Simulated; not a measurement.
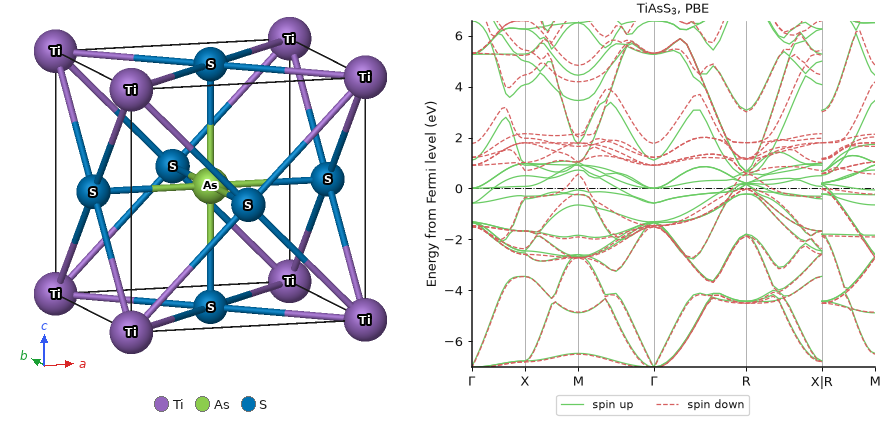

Band structure, beside the structure. Energies are counted from the Fermi level.

The material is TiAsS₃, space group Pm-3m, 5 atoms in the cell.

Method: DFT PBE, scalar-relativistic, plane waves, PAW, spin-polarised, 8×8×8 k mesh, Gaussian smearing of 0.1 eV.

**Metal, semiconductor or insulator?**

A metal: bands cross the Fermi level along this path.

**On which lines of the path do bands cross the Fermi level?**

Bands cross the Fermi level on every line of the path.

The structure is an invented one, so it need not be a known or stable phase.

Time and hardware: the run behind this (5 atoms in its input, 2 SCF iterations) needed 71 s of wall time on one thread of Arm Neoverse V1, with a peak memory of 0.53 GiB. The host was shared, and the program was a development build.
